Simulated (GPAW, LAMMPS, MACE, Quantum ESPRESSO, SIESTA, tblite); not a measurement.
**Amorphous In2O3 (100 atoms) in GPAW**

Wanted: GPAW inputs and outputs for amorphous In2O3 (100 atoms), checked against a plane-wave reference.

Main program and level: GPAW 26.7.0; the method is named at each step.

### Step 1. Starting point

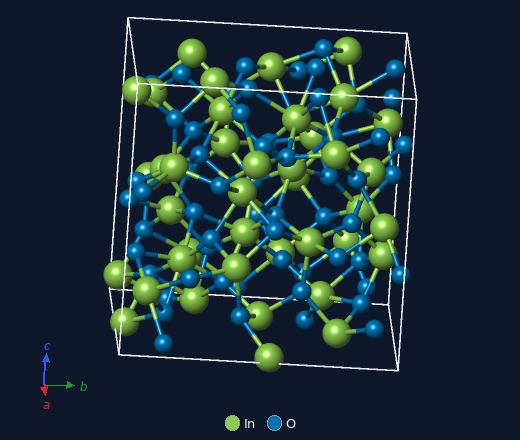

The cell as given, slightly off an axis (indium green, oxygen blue). Bonds to atoms that aren't drawn are left out. Some periodic images of atoms are drawn too.

The cell holds 100 atoms: 40 In and 60 O. Cell: a = 11.187 Å, b = 11.187 Å, c = 11.187 Å, α = 90.0°, β = 90.0°, γ = 90.0°. 100 atoms (40 Sc, 60 O) placed at random at 3.63 g/cm³, melted at 5000 K for 10 ps at fixed volume with the Morse and Coulomb pair potential with partial charges (Pedone, Malavasi, Menziani, Cormack and Segre, J. Phys. Chem. B 110, 11780 (2006)). Quenched from 5000 K to 300 K at 20 K/ps and fixed volume, held 10 ps at zero pressure, then minimised at fixed cell. Then Sc was replaced by In and the cell scaled by 1.038 (the potential has no terms for the new elements, so the cell is a start for a DFT relaxation).

The yardstick, on the same geometry:

| Quantity | Value |
| --- | --- |
| method | Kohn-Sham DFT, PBE, SSSP efficiency 1.3.0 pseudopotentials, plane waves (Quantum ESPRESSO 7.5); sssp-pbe-1.3.0-efficiency, cutoffs 60/480 Ry, Γ point |
| r.m.s. force component | 0.2278 eV/Å |
| longest force | 0.855 eV/Å |
| pressure | -1.176 GPa |
| time | 6.5 min on 4 MPI ranks of Arm Neoverse V2, shared host |
| CPU time | 26 min |

### Step 2. PBE, LCAO dzp, h 0.18 Å

Method: Kohn-Sham DFT, PBE, PAW, atomic orbitals (dzp).

File run.py:

```python
import numpy as np
from ase.io import read
from gpaw import GPAW, FermiDirac
from ase.parallel import parprint as print

atoms = read("structure.xyz")
atoms.calc = GPAW(
    mode="lcao",
    basis="dzp",
    h=0.18,
    xc="PBE",
    kpts={"size": (1, 1, 1), "gamma": True},
    occupations=FermiDirac(0.05),
    maxiter=200,
    symmetry={"point_group": False},
    txt="gpaw.txt",
)
energy = atoms.get_potential_energy(force_consistent=True)
forces = atoms.get_forces()
print(f"energy {energy:.6f} eV")
print("forces (eV/A)")
for i, (a, f) in enumerate(zip(atoms, forces)):
    print(f"{i:4d} {a.symbol:2s} {f[0]:10.5f} {f[1]:10.5f} {f[2]:10.5f}")
print(f"Fermi level {atoms.calc.get_fermi_level():.4f} eV")
for k in range(len(atoms.calc.get_ibz_k_points())):
    for s in range(atoms.calc.get_number_of_spins()):
        e = atoms.calc.get_eigenvalues(kpt=k, spin=s)
        n = np.searchsorted(e, atoms.calc.get_fermi_level())
        print(f"k {k} spin {s} levels about the Fermi level:", np.round(e[max(n - 6, 0):n], 4).tolist(), "|", np.round(e[n:n + 6], 4).tolist())
```

File structure.xyz:

```xyz
100
Lattice="11.18690 0.00000 0.00000 0.00000 11.18690 0.00000 0.00000 0.00000 11.18690" Properties=species:S:1:pos:R:3 pbc="T T T"
In 6.44791 0.37935 0.22765
In 2.29097 7.64692 7.29520
In 7.49567 6.63540 9.21320
In 9.08477 1.79583 7.32406
In 9.73283 1.02304 2.34433
In 2.79315 4.09306 6.93621
In 9.38626 10.34922 5.39779
In 5.85813 1.57478 6.45685
In 6.98152 2.46425 3.05044
In 0.78532 1.23235 4.90020
In 5.21556 6.70285 6.66348
In 0.12854 9.37171 2.57467
In 4.01934 0.99362 9.13299
In 2.06812 6.62790 2.38807
In 3.27329 0.14409 1.38818
In 10.02917 4.50966 3.57377
In 7.36322 5.66214 1.00839
In 11.05915 4.99540 8.08623
In 3.20863 9.66503 4.63854
In 4.99629 5.00122 3.84113
In 1.57243 3.04552 2.05928
In 6.80913 9.80834 7.03511
In 9.07806 3.18446 10.92457
In 4.63071 3.18625 0.88466
In 8.18311 8.80096 0.67200
In 1.07853 2.60297 10.13041
In 10.17381 8.17136 8.46893
In 4.50362 8.63562 9.47687
In 1.42432 8.78966 10.65127
In 3.71707 2.04944 4.27474
In 1.06801 10.63058 7.71135
In 8.05390 7.46479 4.31669
In 5.93823 3.76036 9.01094
In 0.14028 7.10983 5.09284
In 4.94987 8.19474 1.40138
In 8.07862 4.63999 6.22204
In 2.76887 5.72165 10.15882
In 10.78193 6.02303 0.13682
In 6.12091 10.53784 3.48998
In 9.88754 0.04564 10.58146
O 9.99684 3.63462 6.87536
O 9.73249 10.21901 1.29198
O 6.51022 9.78373 1.53328
O 1.54066 10.20626 1.02013
O 1.86396 4.15716 8.84392
O 10.68640 4.25583 10.08107
O 7.56458 4.63093 10.33312
O 2.14800 2.70421 5.52644
O 10.66112 0.54682 6.60117
O 1.18939 5.91239 6.66392
O 11.00892 2.64581 3.24275
O 0.63240 5.61739 3.54289
O 5.58719 2.02382 10.33479
O 7.91227 10.39811 10.37070
O 10.76359 11.07246 3.81719
O 6.17260 8.16610 8.21208
[... 40 atom lines left out ...]
O 10.90085 1.77793 0.48730
O 5.34544 11.12582 7.85880
O 4.81417 0.29153 4.89237
O 1.62490 5.02381 0.78431
```

Started as:

```
$ OMP_NUM_THREADS=1 mpirun -np 2 gpaw python run.py > output.txt
```

Output:

```text
energy -521.030891 eV
forces (eV/A)
   0 In    0.29558    0.07208   -0.24754
   1 In   -0.14519   -0.06986    0.39308
   2 In    0.48049    0.10591    0.35008
   3 In    0.27602    0.01238    0.87838
   4 In   -0.54171    0.30033   -0.33832
   5 In    0.26912   -0.09106   -0.24108
   6 In   -0.25143   -0.41234   -0.06613
   7 In   -0.18809   -0.01029    0.00177
   8 In    0.34695   -0.09542    0.03945
   9 In    0.22690    0.15632    0.17049
  10 In   -0.09710    0.04566   -0.31889
  11 In    0.43247   -0.32928   -0.37984
  12 In   -0.25340   -0.19644    0.24655
  13 In    0.13807   -0.19115   -0.34045
  14 In   -0.24617   -0.16820   -0.25249
  15 In   -0.37230    0.13087   -0.75122
  16 In    0.06265   -0.01302    0.54718
  17 In   -0.39730    0.17377    0.11570
  18 In   -0.10917   -0.03645    0.32406
  19 In   -0.02229    0.22672   -0.15652
  20 In   -0.14492    0.20333   -0.15071
  21 In   -0.00313   -0.11117    0.54315
  22 In   -0.02496   -0.14237    0.32134
  23 In   -0.22801    0.25387   -0.30943
[...]
92 O     0.00701   -0.05902   -0.32051
  93 O     0.20153    0.46319    0.02967
  94 O    -0.06625    0.05712   -0.29082
  95 O     0.08953    0.12842    0.20921
  96 O    -0.01708    0.10629    0.01609
  97 O     0.08408   -0.04220   -0.22946
  98 O    -0.11342   -0.48445    0.21111
  99 O    -0.12687    0.00840    0.17877
Fermi level 5.1464 eV
k 0 spin 0 levels about the Fermi level: [4.8188, 4.8455, 4.8602, 4.8703, 4.9113, 4.949] | [5.3039, 7.7645, 7.9685, 8.0101, 8.0425, 8.1414]
```

gpaw.txt:

```text
Input parameters:
  mode=LCAO(),
  basis={'default': 'dzp'},
  h=0.18,
  kpts=MonkhorstPack(size=(1, 1, 1), gamma=True),
  maxiter=200,
  occupations=Occupations(name='fermi-dirac', width=0.05, fixmagmom=False),
  symmetry=Symmetry(point_group=False),
  xc=XC(name='PBE')
Unit cell  # Å
| periodic |         x |         y |         z |   lengths |    angles |
|----------|-----------|-----------|-----------|-----------|-----------|
|      yes | 11.186900 |  0.000000 |  0.000000 | 11.186900 | 90.000000 |
|      yes |  0.000000 | 11.186900 |  0.000000 | 11.186900 | 90.000000 |
|      yes |  0.000000 |  0.000000 | 11.186900 | 11.186900 | 90.000000 |
Number of symmetries: 1
Symmetry operations  # r_c * U_cc + t_c -> r_c
|   | kind |            matrix            |
|---|------|------------------------------|
| 0 |  E   |  1, 0, 0,  0, 1, 0,  0, 0, 1 |
BZ-sampling:
  Number of BZ points: 1
  Number of IBZ points: 1
  Monkhorst-Pack size: [1, 1, 1]
  Monkhorst-Pack shift: [0, 0, 0]
[... lines left out ...]
        l=2, rc=5.3906 Bohr: d-type Gaussian polarization
      Number of RI-basis functions 0
Reference energy: -6521467.924474  # eV
eigensolver:
density mixing:
  MSR1-Mixer
occupation numbers:
  Fermi-Dirac:
    width: 0.0500  # eV
FastPoissonSolver using
    Stencil: 6*3+1=19 point O(h^6) finite-difference Laplacian
xc functional:
  name: PBE with 2 nearest neighbor stencil
interpolation: tri-quintic # 5. degree polynomial
convergence criteria:
- Maximum [total energy] change in last 3 cyles: 0.0005 eV / valence electron
- Maximum integral of absolute [dens]ity change: 0.0001 electrons / valence electron
- Maximum integral of absolute [eigenst]ate change: 4e-08 eV^2 / valence electron
maximum number of iterations: 200
SCF iterations
|iter     |      energy | eigst |  dens |
|---------|-------------|-------|-------|
|iter:   1| -581.614100 |      c|       |
|iter:   2| -564.729024 |      c| -0.99 |
|iter:   3| -521.901676 |      c| -1.04 |
|iter:   4| -521.297575 |      c| -1.54 |
|iter:   5| -521.573092 |      c| -1.80 |
|iter:   6| -521.081418 |      c| -2.27 |
|iter:   7| -521.029551 |      c| -2.77 |
|iter:   8| -521.012933c|      c| -3.00 |
|iter:   9| -521.010642c|      c| -3.30 |
|iter:  10| -521.010230c|      c| -3.56 |
|iter:  11| -521.010282c|      c| -3.88 |
|iter:  12| -521.010354c|      c| -4.17c|
Converged in 12 steps
Energy contributions relative to reference atoms: (reference = -6521467.924474)
Energy contributions:
  Kinetic:        1116.455677
  Coulomb:        -989.085514
  Zero:             11.188464
  External:          0.000000
  Xc:             -659.548445
  Entropy:          -0.041074
  Spinorbit:         0.000000
  ----------------------------
  Free energy:    -521.030891
  Extrapolated:   -521.010354
dipole moment: (40.992478, -23.956648, 32.978012)  # |e|*Ang
Fermi level: 5.146
Eigenvalues  # (at kpt = [0.000, 0.000, 0.000])
| band index |      eig [eV] | occ [0-2] |
|------------|---------------|-----------|
|          0 |       -13.024 |     2.000 |
|        ... |               |           |
|        432 |         4.785 |     1.999 |
|        433 |         4.797 |     1.998 |
[...]
|        447 |         8.715 |     0.000 |
|        ... |               |           |
|        531 |        14.461 |     0.000 |
Gap: 0.355 eV
Transition (v -> c):
  (s=0, k=0, n=439, [0.00, 0.00, 0.00]) -> (s=0, k=0, n=440, [0.00, 0.00, 0.00])
No difference between direct/indirect transitions
```

Banners, paths, timers and routine set-up lines are dropped from the logs unmarked, and long logs keep their key lines alone; longer cuts are marked.

Numbers from this run, and their distance from the reference:

| Property | Result |
| --- | --- |
| r.m.s. force component | 0.2524 eV/Å |
| r.m.s. difference of force components | 61 meV/Å |
| longest difference of force vectors | 186.1 meV/Å |
| force difference over r.m.s. force | 26.78 % |
| slope of forces against the reference's | 1.078 |
| correlation of force components | 0.9729 |
| gap (highest filled to lowest empty level) | 0.3549 eV |

This run lies far from the reference in forces at the same functional.

Length of the force difference by element (eV/Å):

```tsv
element	atoms	mean	most
In	40	0.090	0.19
O	60	0.10	0.18
```

Levels nearest the highest filled one (eV from it): -0.13, -0.10, -0.09, -0.08, -0.04, 0.00, 0.35, 2.82, 3.02, 3.06, 3.09, 3.19.

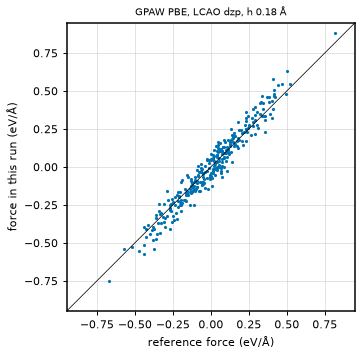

Force components against those of the reference; the line marks equality.

The surroundings of In8, picked at random, nearest first, numbered as they follow in the input and with coordinates relative to it.

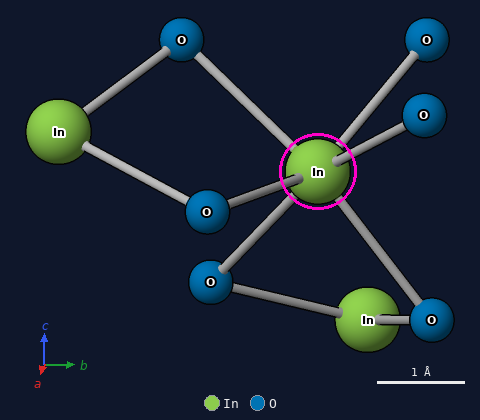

The atoms of the table, within 3.2 Å (arrows a, b, c point along x, y, z); some may hide others; the central atom is ringed.

```tsv
atom	x	y	z	distance (Å)	Fx	Fy	Fz (eV/Å)
In8	0.00	0.00	0.00	0.00	-0.19	-0.01	0.00
O69	1.39	1.31	0.99	2.15	-0.13	0.50	-0.25
O98	-0.51	-1.64	1.40	2.21	0.08	-0.04	-0.23
O92	1.91	-1.15	-0.12	2.23	0.27	0.02	-0.43
O86	-0.27	1.34	-1.77	2.24	0.33	0.42	0.11
O71	-1.48	1.15	1.28	2.27	0.11	-0.01	0.09
O99	-1.04	-1.28	-1.56	2.28	-0.11	-0.48	0.21
In30	-2.14	0.47	-2.18	3.09	0.18	-0.27	-0.48
In22	0.95	-2.95	0.58	3.16	0.00	-0.11	0.54
```

Atoms are counted from 1 here, from 0 in the log.

Forces lie 27 % from the reference's.

### Step 3. PBE, LCAO szp(dzp), h 0.18 Å

Method: Kohn-Sham DFT, PBE, PAW, atomic orbitals (szp(dzp)).

Changes to run.py since step 2:

```diff
@@ -3,3 +3,2 @@
 from gpaw import GPAW, FermiDirac
-from ase.parallel import parprint as print
 
@@ -8,3 +7,3 @@
     mode="lcao",
-    basis="dzp",
+    basis="szp(dzp)",
     h=0.18,
```

structure.xyz is that of step 2.

Started as:

```
$ OMP_NUM_THREADS=1 python run.py > output.txt
```

Output:

```text
energy -500.399913 eV
forces (eV/A)
   0 In    0.30222    0.10875   -0.33644
   1 In   -0.10001   -0.06999    0.41699
   2 In    0.56209    0.03358    0.38277
   3 In    0.35143    0.06997    0.97906
   4 In   -0.63089    0.25022   -0.38745
   5 In    0.29220   -0.10708   -0.38013
[...]
97 O     0.10633   -0.00728   -0.27790
  98 O    -0.16026   -0.53605    0.27007
  99 O    -0.18026    0.01694    0.20753
Fermi level 5.4221 eV
k 0 spin 0 levels about the Fermi level: [5.1513, 5.1785, 5.1954, 5.2031, 5.2266, 5.2589] | [5.5332, 8.0658, 8.273, 8.3132, 8.3554, 8.447]
```

gpaw.txt:

```text
Input parameters:
  mode=LCAO(),
  basis={'default': 'szp(dzp)'},
  h=0.18,
  kpts=MonkhorstPack(size=(1, 1, 1), gamma=True),
  maxiter=200,
  occupations=Occupations(name='fermi-dirac', width=0.05, fixmagmom=False),
[... lines left out ...]
  Fermi-Dirac:
[... lines left out ...]
convergence criteria:
- Maximum [total energy] change in last 3 cyles: 0.0005 eV / valence electron
[... lines left out ...]
Converged in 15 steps
[... lines left out ...]
  Free energy:    -500.399913
[... lines left out ...]
Fermi level: 5.422
[... lines left out ...]
|        ... |               |           |
|        531 |        14.858 |     0.000 |
Gap: 0.274 eV
Transition (v -> c):
  (s=0, k=0, n=439, [0.00, 0.00, 0.00]) -> (s=0, k=0, n=440, [0.00, 0.00, 0.00])
No difference between direct/indirect transitions
```

Against the reference:

```
r.m.s. force component                           : 0.2782 eV/Å
r.m.s. difference of force components            : 82 meV/Å
longest difference of force vectors              : 290.5 meV/Å
force difference over r.m.s. force               : 36 %
slope of forces against the reference's          : 1.181
correlation of force components                  : 0.967
gap (highest filled to lowest empty level) : 0.2743 eV
```

This is a coarse setting, run to see what it loses.

Against the first run (27 %), the force difference from the reference is 36 %, with 1100 basis functions against 1700: the smaller basis costs accuracy.

### Step 4. PBE, LCAO dzp, h 0.18 Å, other mixer settings

Method: Kohn-Sham DFT, PBE, PAW, atomic orbitals (dzp).

Changes to run.py since step 3:

```diff
@@ -2,3 +2,4 @@
 from ase.io import read
-from gpaw import GPAW, FermiDirac
+from gpaw import GPAW, FermiDirac, Mixer
+from ase.parallel import parprint as print
 
@@ -7,3 +8,3 @@
     mode="lcao",
-    basis="szp(dzp)",
+    basis="dzp",
     h=0.18,
@@ -12,2 +13,3 @@
     occupations=FermiDirac(0.05),
+    mixer=Mixer(0.1, 5, 50),
     maxiter=200,
```

structure.xyz is that of step 3.

Started as:

```
$ OMP_NUM_THREADS=1 mpirun -np 2 gpaw python run.py > output.txt
```

Output:

```text
energy -521.030882 eV
forces (eV/A)
   0 In    0.29131    0.07338   -0.24638
   1 In   -0.14548   -0.07101    0.39721
   2 In    0.48341    0.10587    0.34941
   3 In    0.27734    0.01526    0.88056
   4 In   -0.54112    0.29883   -0.33882
   5 In    0.27057   -0.09191   -0.24274
   6 In   -0.25114   -0.41093   -0.06905
   7 In   -0.18738   -0.01103    0.00519
   8 In    0.34521   -0.09249    0.03876
   9 In    0.22784    0.15351    0.16860
  10 In   -0.09770    0.04419   -0.31930
  11 In    0.43168   -0.33012   -0.38158
  12 In   -0.24845   -0.19679    0.24802
  13 In    0.13360   -0.19186   -0.34130
  14 In   -0.24697   -0.16941   -0.25032
  15 In   -0.37323    0.12867   -0.75312
  16 In    0.06592   -0.01316    0.54675
  17 In   -0.39706    0.17495    0.11604
  18 In   -0.11004   -0.03812    0.32562
  19 In   -0.02306    0.22643   -0.15757
  20 In   -0.14078    0.20108   -0.15117
  21 In   -0.00661   -0.11052    0.54054
  22 In   -0.02205   -0.14318    0.32349
  23 In   -0.22803    0.25217   -0.30990
[...]
92 O     0.00686   -0.05924   -0.32107
  93 O     0.19940    0.46529    0.03134
  94 O    -0.06757    0.05940   -0.29320
  95 O     0.08953    0.12938    0.21074
  96 O    -0.01770    0.10617    0.01722
  97 O     0.08804   -0.04314   -0.22933
  98 O    -0.11147   -0.48463    0.21049
  99 O    -0.12695    0.00742    0.17855
Fermi level 5.1468 eV
k 0 spin 0 levels about the Fermi level: [4.8192, 4.8459, 4.8605, 4.8708, 4.9109, 4.9508] | [5.3038, 7.7644, 7.9685, 8.01, 8.0424, 8.1413]
```

gpaw.txt:

```text
Input parameters:
  mode=LCAO(),
  basis={'default': 'dzp'},
  h=0.18,
  kpts=MonkhorstPack(size=(1, 1, 1), gamma=True),
  maxiter=200,
  mixer=Pulay(name='pulay', nmaxold=5, beta=0.1, weight=50, sigma=0.015, g_ss=None),
  occupations=Occupations(name='fermi-dirac', width=0.05, fixmagmom=False),
  symmetry=Symmetry(point_group=False),
  xc=XC(name='PBE')
Unit cell  # Å
[... lines left out ...]
  Fermi-Dirac:
[... lines left out ...]
convergence criteria:
- Maximum [total energy] change in last 3 cyles: 0.0005 eV / valence electron
[... lines left out ...]
Converged in 14 steps
[... lines left out ...]
  Coulomb:        -989.063274
  Zero:             11.272209
  External:          0.000000
  Xc:             -659.533922
  Entropy:          -0.041342
  Spinorbit:         0.000000
  ----------------------------
  Free energy:    -521.030882
  Extrapolated:   -521.010211
dipole moment: (40.991663, -23.956981, 32.978392)  # |e|*Ang
Fermi level: 5.147
Eigenvalues  # (at kpt = [0.000, 0.000, 0.000])
| band index |      eig [eV] | occ [0-2] |
|------------|---------------|-----------|
|          0 |       -13.024 |     2.000 |
|        ... |               |           |
|        432 |         4.785 |     1.999 |
|        433 |         4.798 |     1.998 |
[...]
|        447 |         8.715 |     0.000 |
|        ... |               |           |
|        531 |        14.461 |     0.000 |
Gap: 0.353 eV
Transition (v -> c):
  (s=0, k=0, n=439, [0.00, 0.00, 0.00]) -> (s=0, k=0, n=440, [0.00, 0.00, 0.00])
No difference between direct/indirect transitions
```

Numbers from this run, and their distance from the reference:

```
r.m.s. force component                           : 0.2527 eV/Å
r.m.s. difference of force components            : 60.97 meV/Å
longest difference of force vectors              : 182.9 meV/Å
force difference over r.m.s. force               : 26.77 %
slope of forces against the reference's          : 1.079
correlation of force components                  : 0.9731
gap (highest filled to lowest empty level) : 0.353 eV
energy less the same-level run's                 : 0.0001 meV/atom
r.m.s. force difference from the same-level run  : 1.548 meV/Å
```

This run lies far from the reference in forces at the same functional.

Against the first run (27 %), the force difference from the reference is 27 %: another solver or mixer reaches the same state.

(Continued in part 2 of 2.)

[Also dropped from logs without a mark: logging warnings of Python, and SIESTA's first energy breakdown and zero terms.]

[Logs are printed without paths, hosts, clocks, repeated set-up lines and the standing remarks that a program may print on its own settings, such as how far it seeks lower states.]

[Hosts, paths, dates, database ids (printed as entryN), source tags and the programs' standing remarks are cut or masked in the printed files.]
